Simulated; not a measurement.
# Charge states of V_F(2) in YF₃

An F vacancy (V_F(2)) in YF₃ (Pnma), in a supercell of 64 atoms. The total energies were computed with PBEsol. The number in brackets tells inequivalent sites apart, in the order of the run's input. Zero on the horizontal axis is the valence edge.

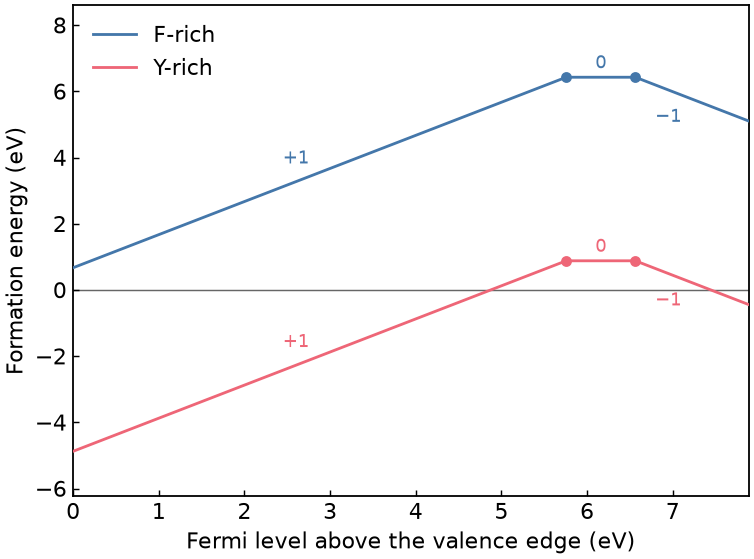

From the valence edge to the conduction edge the lowest charge state goes +1 → 0 → −1. The transition levels are ε(+1/0) = 5.76 eV and ε(0/−1) = 6.56 eV above the valence edge. Going from F-rich to Y-rich conditions lowers all formation energies by 5.55 eV and leaves the transition levels where they are. Under Y-rich conditions the energy falls below zero for some positions of the Fermi level, where the crystal would take up the defect by itself. Compounds other than the host aren't considered in these limits. Charge states from +1 to −1 were run. The corrections for finite cell size reach 0.28 eV. The gap of 7.89 eV is that of PBEsol, which is as a rule too small; with a hybrid functional levels can move by an eV or more too.

Wall times in the study that this comes from, which may hold more runs than are used here, all on 4 threads of Intel Xeon Platinum 8375C at 2.90GHz (Ice Lake), shared host:

| run | level | formula | atoms | charge | k-mesh | cutoff | wall time |
| --- | --- | --- | --- | --- | --- | --- | --- |
| cell relaxation | PBEsol | YF3 | 16 | 0 | 5×4×7 | 420 eV | 47 s |
| DFPT phonons | PBEsol | YF3 | 16 | 0 | 4×4×6 | 420 eV | 5.5 min |
| relaxation of atoms | PBEsol | Y16F47 | 63 | -1 | 1×1×1 | 420 eV | 29 s |
| relaxation of atoms | PBEsol, spin-polarised | Y16F47 | 63 | 0 | 1×1×1 | 420 eV | 34 s |
| relaxation of atoms | PBEsol | Y16F47 | 63 | +1 | 1×1×1 | 420 eV | 20 s |
| relaxation of atoms and bands | PBEsol | YF3 | 32 | 0 | 1×1×2 | 420 eV | 2.4 min |
| SCF, from a saved state | PBEsol | Y16F47 | 63 | -1 | 2×2×2 | 420 eV | 39 s |
| SCF and fields at the nuclei, from a saved state | PBEsol, spin-polarised | Y16F47 | 63 | 0 | 2×2×2 | 420 eV | 84 s |
| SCF, from a saved state | PBEsol | Y16F47 | 63 | +1 | 2×2×2 | 420 eV | 38 s |
| SCF and bands | PBEsol | YF3 | 32 | 0 | 2×2×4 | 420 eV | 2.3 min |
| place-levels (post-processing) | PBEsol | Y16F47 | 63 | 0 | – | – | 0.2 s |

Each time is that of one step. Some steps read the files of earlier runs, which need not all be listed here.
